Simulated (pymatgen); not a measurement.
# X-ray and neutron powder patterns of SrCoO₃

SrCoO₃ in the cubic space group Pm3̄m, with a = 3.829 Å. Both patterns were computed from this one structure by kinematic theory, for Mo Kα radiation (0.7107 Å) and neutrons of 2.41 Å (nuclear scattering alone). The axis d doesn’t depend on the wavelength, so lines of the same planes stand at the same place.

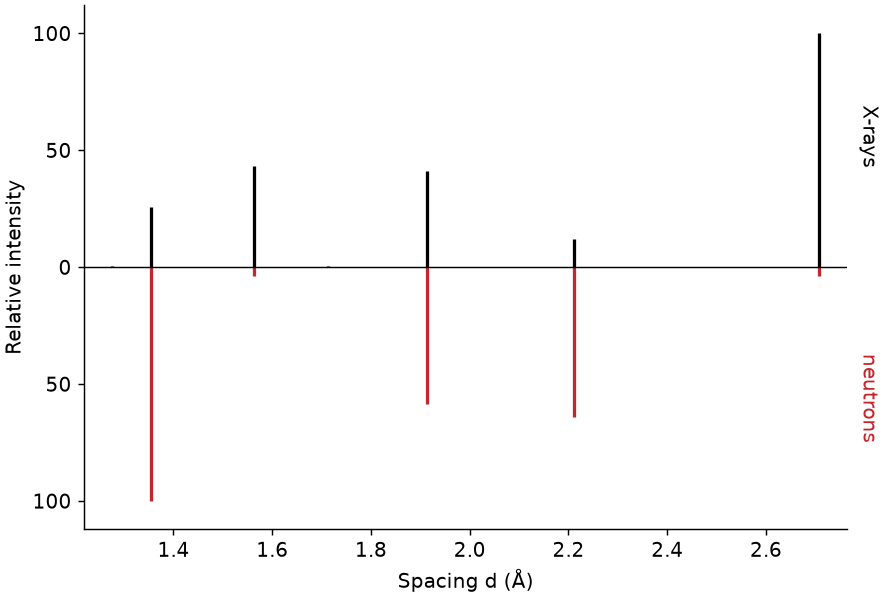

In the range that both cover, (110) (d = 2.707 Å) is the strongest line with X-rays and (220) (d = 1.354 Å) with neutrons. (220) goes from 26 % with X-rays to 100 % with neutrons. (110) goes from 100 % with X-rays to 4 % with neutrons. X-rays scatter from electrons, so Sr with 38 of them outweighs O with 8, and the atoms' scattering falls off towards small d. Neutrons scatter from nuclei, without such a fall-off, and with scattering lengths that have nothing to do with the number of electrons: 7.0 fm for Sr, 2.5 fm for Co and 5.8 fm for O. Both patterns are scaled to their strongest line in the range shown; lines under about 1 % are missing.

Wall times of the underlying runs (pymatgen, SrCoO3), all on 1 thread of Arm Neoverse V1, shared host:

| run | wall time |
| --- | --- |
| X-ray powder pattern | 1.6 s |
| neutron powder pattern | 1.4 s |
